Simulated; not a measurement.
# The substitutional impurity Se_O in SrO (Fm-3m) at charge +1, part 2 of 2

Aim: the structure, spin and electronic states of Se_O in SrO (Fm-3m) with charge +1. The model is a cell of 54 host atoms with 1 O taken out and 1 Se put in.

Plane-wave PAW DFT, r2SCAN; relaxation and single points of a defect supercell at fixed charge in a uniform background.

So far: Set-up; Relaxation, r2SCAN.

### Step 2. Relaxation, r2SCAN (continued)

Level of this step: plane-wave PAW DFT, r2SCAN; relaxation of all atoms of a defect supercell at fixed charge in a uniform background; PAW set soft_1.

Relaxation path:

```csv
step,energy less that of the first step (eV),largest force component (eV/Å)
1,0.0000,5.2593
2,-2.6162,1.0263
3,-2.8244,0.4891
4,-3.0413,0.1292
5,-3.0469,0.0597
6,-3.0476,0.0557
7,-3.0508,0.0047
8,-3.0508,0.0047
9,-3.0508,0.0030
10,-3.0508,0.0017
11,-3.0508,0.0020
12,-3.0508,0.0024
```

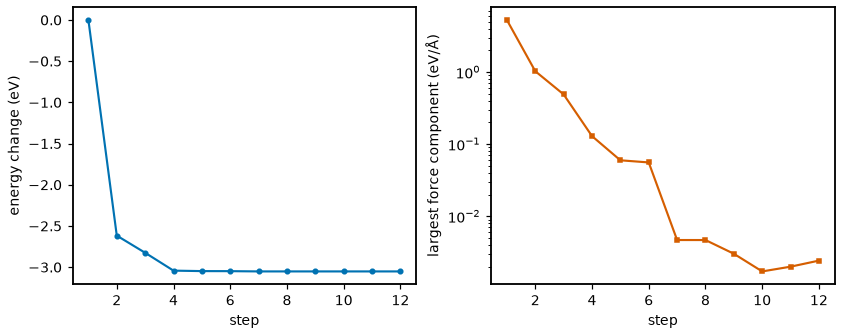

Energy and largest force along the relaxation.

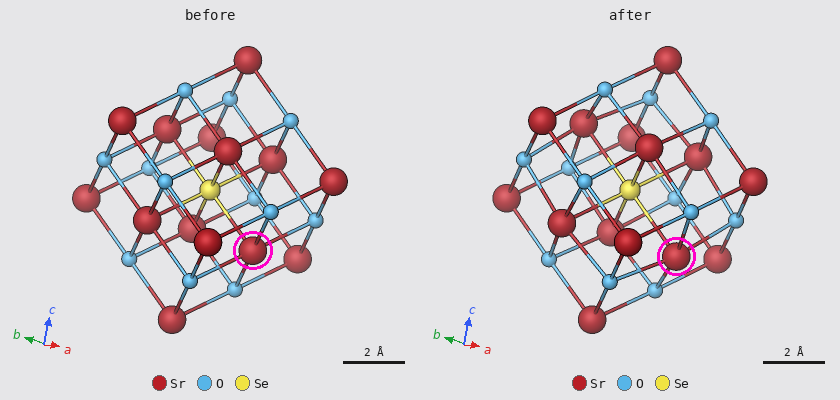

Before and after: the atoms that start within 5 Å of the centre. Sr43, which moves most, is ringed if it is among them.

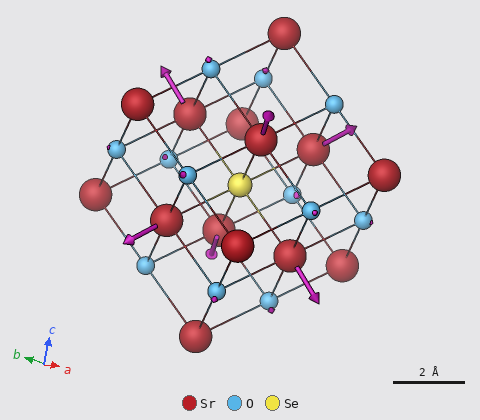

Displacements in the relaxation from the typed sites near the centre, exaggerated, the mean shift taken out; the longest in the cell stands for 0.24 Å.

The atoms that moved most (Å, from the sites as typed, ahead of the random displacement, the mean shift of all atoms taken out):

```
atom      dx      dy      dz  length
Sr43  -0.235  -0.014   0.008   0.236
Sr33   0.235   0.015  -0.008   0.235
Sr49  -0.007   0.017   0.234   0.235
Sr27   0.007  -0.017  -0.234   0.235
Sr31  -0.016  -0.232  -0.018   0.233
Sr45   0.016   0.232   0.018   0.233
  O8  -0.058   0.006  -0.003   0.058
 O24   0.058  -0.006   0.003   0.058
```

The largest force component ends at 0.0024 eV/Å, within the tolerance of 0.02 eV/Å. The energy fell by 3.05 eV, counted from the randomly displaced start.

Neighbours of Se52 at the end:

```
atom  distance (Å)
Sr31         2.812
Sr45         2.812
Sr49         2.814
Sr27         2.815
Sr33         2.815
Sr43         2.815
 O38         3.661
 O48         3.661
 O22         3.665
 O10         3.665
 O40         3.671
 O46         3.671
 O50         3.684
 O54         3.684
 O14         3.684
 O36         3.684
```

### Step 3. Single point

The relaxed structure is kept and the sampling changed to a 2×2×2 shifted mesh. This run also reports how far each state near the gap is spread, and the spin density at the nuclei.

The sampling is now a 2×2×2 shifted mesh.

qp1_M1.point/input.yaml

```yaml
crystal:
  checkpoint: "../qp1_M1.relax.run"
  host: checkpoint
total_charge: 1
basis:
  ecutwfc: 500
  xc_grid: 2
hamiltonian:
  xc: r2scan
  pseudopotentials: { kind: paw, paw: { folder: soft_1 } }
kpoints:
  mp_grid: { grid: [2, 2, 2], shift: [0.5, 0.5, 0.5] }
magnetization:
  spin_polarized: true
  initial_magnetization: 1
  spin_locking: { lock_magnetization: hard }
scf:
  occupations: { method: fermi_dirac, width: 0.01 }
  max_iter: 100
output:
  forces: true
  eigenvalues: true
  charged_corrections:
    epsilon: 3.86
    static_epsilon: 21.43
    defect_position: [0.666667, 0.666667, 0.333333]
  eigenstates: { localisation: true }
  populations: true
  efg: {}
checkpoint:
  read: "../qp1_M1.relax.run"
  write: "../qp1_M1.point.run"
  compress: false
  write_wavefunctions: false
  write_every: 100000
```

The run is started by

```sh
dft run input.yaml --threads 4 --pin off --max-ram 15073MiB --backend cpu --events-out ev --progress --plain --runs-dir out
```

Numbers of over 12 decimals in the logs are rounded to 6 here.

The program printed:

```text
[...]
crystal.checkpoint: the structure is that of <dir>, a `relax` run, at its step 12: its result, under r2scan at a charge of 1 e; 54 atoms read, 0 with a starting moment; crystal.structure_sha256 for this input is
Sr: output.efg is read without spin–orbit coupling, which moves field gradients at and beside such atoms by some per cent and up to a factor of two; PAW files take it under magnetization.noncollinear and magnetization.spin_orbit
[...]
Crystal: 54 atoms, lattice volume = 927.516 Å³
Basis set: ecut = 500 eV, 23505 PW (Γ), exchange–correlation on 160×160×160 points (8 copies of the dense FFT grid, shifted against one another)
Bands: 275, of which v1, the nominal top of the filled ones, is band 221 counted from 1 (220 counted from 0)
Symmetry: 1 space group operations
[...]
k-points: 4 of 8 (time reversal used)
[...]
Stability of the state it starts from, as read at its close in the collinear treatment: not read, because the mixer in use, unlike msr1, does not test its closes by its own steps (another_mixer); its run was given moments
Starting moments: Σ|m| = 1 μB on 54 of 54 sites; this step starts from the density that it was given
[...]
SCF iter  20: F=-116347.264465 eV  HF=-116347.264465 eV  |F-HF|=2.97e-9  |Δ(HF+E_count)|=  3.49e-10  Δρ=4.85e-7 (↑4.85e-7 ↓4.38e-7)  dr2=6.35e-9  dr2_τ=5.56e-11  dr2_m=3.33e-10  M=1.000 μB ∫|m|=1.168 μB  ethr=4.52e-12  ⟨swp⟩=3.4  Hψ=5758  notcnv=0
SCF 1 converged in 20 iterations: F = -116347.264465 eV  dr2 = 6.35e-9
[...]
this state was not tested for a lower state beside it, because the mixer in use, unlike msr1, does not test its closes by its own steps (another_mixer; see scf.mixing.algorithm and scf.lower_state_search)
SCF converged after 20 iterations
Magnetization: 1.0000 μB (221.0000 up, 220.0000 down)
Absolute magnetization: 1.1604 μB (∫|ρ↑−ρ↓|, with the PAW one-centre terms)
[...]
Per-site moments (μB) at R_I (Å): [(-0.000477557, 1.057806), (0.040632, 0.990671), (-0.000477508, 1.057774), [... 51 left out ...]
Free energy (F): -116347.264465 eV
[...]
Internal energy: -116347.261328 eV  (E = F + TS)
E sigma→0 (E₀):  -116347.262896 eV
Entropy (-TS):   -0.003137 eV (-0.058 meV/atom)
Fermi energy:    7.728009 (↑ 9.675868, ↓ 7.728009) eV
[...]
--- Forces (eV/Å), atoms counted from 1 ---
  atom   1  Sr    -0.01771749     0.03429217    -0.00484740
  atom   2  O     -0.03153815     0.01419826    -0.01275334
  [... 19 atoms left out ...]
  atom  22  O      0.02758391    -0.00136130    -0.02375551
  [... 4 atoms left out ...]
  atom  27  Sr    -0.07033509     0.03435459     0.02691487
  [... 3 atoms left out ...]
  atom  31  Sr     0.02897383     0.01380638     0.04181469
  [... 1 atom left out ...]
  atom  33  Sr    -0.02940886    -0.02121061     0.07285940
  [... 4 atoms left out ...]
  atom  38  O     -0.02095210    -0.00987203     0.03214168
  [... 4 atoms left out ...]
  atom  43  Sr     0.02975593     0.02074329    -0.07286432
  [... 1 atom left out ...]
  atom  45  Sr    -0.02912768    -0.01422187    -0.04088313
  [... 2 atoms left out ...]
  atom  48  O      0.02105247     0.00957479    -0.03151417
  atom  49  Sr     0.07082895    -0.03516836    -0.02693778
  [... 2 atoms left out ...]
  atom  52  Se    -0.00015880     0.00033714    -0.00031470
  [... 2 atoms left out ...]
  max |Σ_I F_I| component: 2.94e-3 eV/Å
--- PAW observables at the nuclei: V_zz in 10²¹ V/m², potentials from the cell's mean, atoms counted from 1 ---
  [... 42 lines on atoms farther from the defect left out ...]
  atom  22  O  V_zz =    +1.442089   η = 0.4023   by run symmetry: allowed
            electrostatic potential = -626.041993 V   contact ρ = 2156.016784 e/Å³   contact ρ_s (e/Å³): all electrons +0.059748, valence +0.156743
  [... 8 lines on atoms farther from the defect left out ...]
  atom  27  Sr V_zz =    -4.468183   η = 0.0393   by run symmetry: allowed
[...]
atom  31  Sr V_zz =    -4.068320   η = 0.0154   by run symmetry: allowed
[...]
atom  33  Sr V_zz =    -4.488309   η = 0.0457   by run symmetry: allowed
[...]
atom  38  O  V_zz =    +1.536577   η = 0.3899   by run symmetry: allowed
[...]
atom  43  Sr V_zz =    -4.488994   η = 0.0453   by run symmetry: allowed
[...]
atom  45  Sr V_zz =    -4.067644   η = 0.0134   by run symmetry: allowed
[...]
atom  48  O  V_zz =    +1.530842   η = 0.3889   by run symmetry: allowed
[...]
atom  49  Sr V_zz =    -4.471505   η = 0.0387   by run symmetry: allowed
[...]
atom  52  Se V_zz =   -14.000361   η = 0.9947   by run symmetry: allowed
[...]
--- Charged-cell corrections in eV (Makov–Payne, q = +1.000 e, ε = 3.860 of the electrons, 21.430 with the ions) ---
[...]
E_corr1          = +0.552417  (monopole, q²α_M/2εL)
  F Makov-Payne    = n/a  (the rows are of the electrons' constant alone; dft place-levels tells what screens the charge)
[...]
--- Band table (eV; the first three rows and the last of 8) ---
[...]
[... further k-points left out ...]
--- Löwdin populations: 54 sites ---
  site symbol       q [e]    m [muB]
     0     Sr      8.3269    -0.0014
     1      O      7.3610     0.0432
  [... 19 atoms left out ...]
    21      O      7.3390     0.0638
  [... 4 atoms left out ...]
    26     Sr      8.3291    -0.0004
  [... 3 atoms left out ...]
    30     Sr      8.3273     0.0001
  [... 1 atom left out ...]
    32     Sr      8.3293    -0.0005
  [... 4 atoms left out ...]
    37      O      7.3372     0.0669
  [... 4 atoms left out ...]
    42     Sr      8.3293    -0.0005
  [... 1 atom left out ...]
    44     Sr      8.3273     0.0001
  [... 2 atoms left out ...]
    47      O      7.3374     0.0667
    48     Sr      8.3291    -0.0004
  [... 2 atoms left out ...]
    51     Se     17.1240     0.3271
  [... 2 atoms left out ...]
  spilling = 0.017381 (of n_electrons = 441.000000)
```

Wall time 6.2 min (4 threads of Arm Neoverse V2, shared host); peak memory 6.6 GiB.

Under r2SCAN at a 2×2×2 shifted mesh the largest force component on this structure is 0.07 eV/Å.

States next to the filling edge at the first k-point, on the run's own zero (eigenstates.tsv). The participation number counts the atoms that a state is spread over, of 54; bands count from 0.

```csv
spin,band,energy (eV),occupation,participation,largest share on,share
down,213,7.568,1.00,17.9,O18,0.09
down,214,7.580,1.00,18.6,O42,0.08
down,215,7.583,1.00,18.8,O18,0.09
down,216,7.638,1.00,19.1,O42,0.07
down,217,7.641,1.00,18.7,O6,0.08
down,218,7.665,1.00,9.4,Se52,0.28
down,219,7.760,0.04,10.6,Se52,0.25
down,220,7.805,0.00,8.9,Se52,0.28
down,221,11.922,0.00,48.9,Sr33,0.03
down,222,11.931,0.00,49.1,Sr31,0.03
down,223,12.027,0.00,47.8,Se52,0.03
up,215,7.554,1.00,17.0,O42,0.10
up,216,7.558,1.00,17.1,O6,0.10
up,217,7.568,1.00,17.4,Se52,0.17
up,218,7.586,1.00,10.5,Se52,0.26
up,219,7.642,1.00,20.2,O42,0.07
up,220,7.645,1.00,24.2,O42,0.06
up,221,11.918,0.00,48.9,Sr33,0.03
up,222,11.927,0.00,49.1,Sr31,0.03
up,223,12.024,0.00,47.6,Se52,0.04
up,224,12.383,0.00,47.7,Sr31,0.03
up,225,12.392,0.00,47.9,Sr33,0.03
```

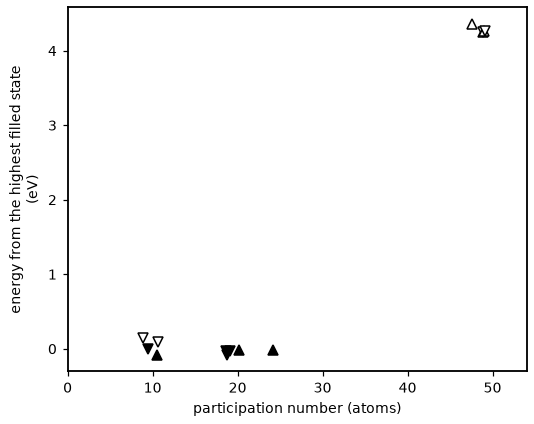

States next to the filling edge at the first k-point: energy against spread. Filled marks are occupied, open marks empty; triangles up and down are the spins.

Löwdin populations of the atoms near the centre, and their excess over far atoms of the same element, which can also hold differences between inequivalent host sites (the log counts sites from 0):

```csv
atom,distance from the centre (Å),electrons,excess
Se52,0.01,17.124,-
Sr27,2.81,8.329,0.002
Sr31,2.81,8.327,0.001
Sr45,2.81,8.327,0.001
Sr33,2.81,8.329,0.003
Sr43,2.82,8.329,0.003
Sr49,2.82,8.329,0.002
O48,3.66,7.337,-0.028
```

The largest moments in the atoms' spheres: Se52 0.23, O38 0.06, O48 0.06, O22 0.06, O10 0.06, O12 0.05 μB.

Isotropic hyperfine couplings from the contact spin densities (Fermi contact term with core polarisation, no dipolar part), the largest:

| atom | isotope | distance from the centre (Å) | contact spin density (e/Å³) | A (MHz) |
| --- | --- | --- | --- | --- |
| Se52 | 77Se | 0.01 | 0.441 | 55.9 |
| O38 | 17O | 3.67 | 0.0627 | -5.6 |
| O48 | 17O | 3.66 | 0.0626 | -5.6 |
| O10 | 17O | 3.67 | 0.0598 | -5.4 |
| O22 | 17O | 3.66 | 0.0597 | -5.4 |
| O20 | 17O | 5.20 | 0.0471 | -4.2 |
| O12 | 17O | 5.20 | 0.0470 | -4.2 |
| Sr5 | 87Sr | 7.73 | -0.123 | 3.6 |
| O2 | 17O | 5.22 | 0.0361 | -3.2 |
| O30 | 17O | 5.21 | 0.0360 | -3.2 |

From the caveats of place-levels on the r2SCAN run of this state at a 2×2×2 shifted mesh, each cut to its opening words:

- charge +1 (1 μB): it parts from the run at its places by a charge that spreads by about 2.7 Å along one vector (1.5 Å or more is wide), by its potential at epsilon 3.86, taken [...]
- charge +1 (1 μB): a band-filling correction moves a carrier to the host's band edge, which changes its energy by -0.051 eV
- charge +1 (1 μB): its alignment with the host at atomic sites is doubtful: the cell is too small to show whether the defect's potential has decayed: take a larger one
- charge +1 (1 μB): flagged: stability check not made

### Step 4. Outcome

| Property | Result |
| --- | --- |
| charge | +1 |
| total moment | 1.00 μB, locked in the input |
| energy gained in the first finished relaxation of this state as set up | 3.05 eV, from the randomly displaced start |
| largest displacement from the ideal sites | 0.24 Å |
| neighbours of Se52 | Sr 2.81, Sr 2.81, Sr 2.81, Sr 2.81, Sr 2.82, Sr 2.82 Å |
| move of Se52 off its site | 0.00 Å |
| states at the filling edge | filled in part |
| largest moment in an atom's sphere | 0.23 μB on Se52 |

In words: At charge +1 the cell relaxes by 3.05 eV from its start (a figure that depends in part on that start) in its first finished relaxation; after the last one (r2SCAN) atoms stand up to 0.24 Å from the ideal sites. place-levels (r2SCAN) holds charge +1 at 1 μB, and puts (+1/0) at 0.00 eV (with band filling) above the valence top, with a gap of 3.80 eV. The energy fell by 3.051 eV from the randomly displaced start; against the sites as typed, Sr43 ends farthest off, by 0.24 Å, once the mean shift is taken out. Against a neutral run at the same places, place-levels reads the difference in charge as wide (2.74 Å where it is widest against the cell, wide from 1.55 Å); the carrier so read can be that of either run. Under r2SCAN at a 2×2×2 shifted mesh, some levels at the filling edge are filled in part, under a smearing of 0.01 eV. Under r2SCAN at a 2×2×2 shifted mesh, the place-levels run that reads this state adds a band-filling term of -0.05 eV, which it does where it finds carriers beyond a band edge of the host. What this leaves open: r2SCAN makes the gap too small and tends to spread out bound carriers.

[Logs are printed without paths, hosts, clocks, repeated set-up lines and the standing remarks that a program may print on its own settings, such as how far it seeks lower states.]

[Hosts, paths, dates, database ids (printed as entryN), source tags and the programs' standing remarks are cut or masked in the printed files.]

[A defect's name tells the site on which it was built; relaxed atoms can leave that site.]

[For some hosts the program warned that the k-mesh of the response run may be too coarse for force constants and the static dielectric constant; such warnings are not shown here.]
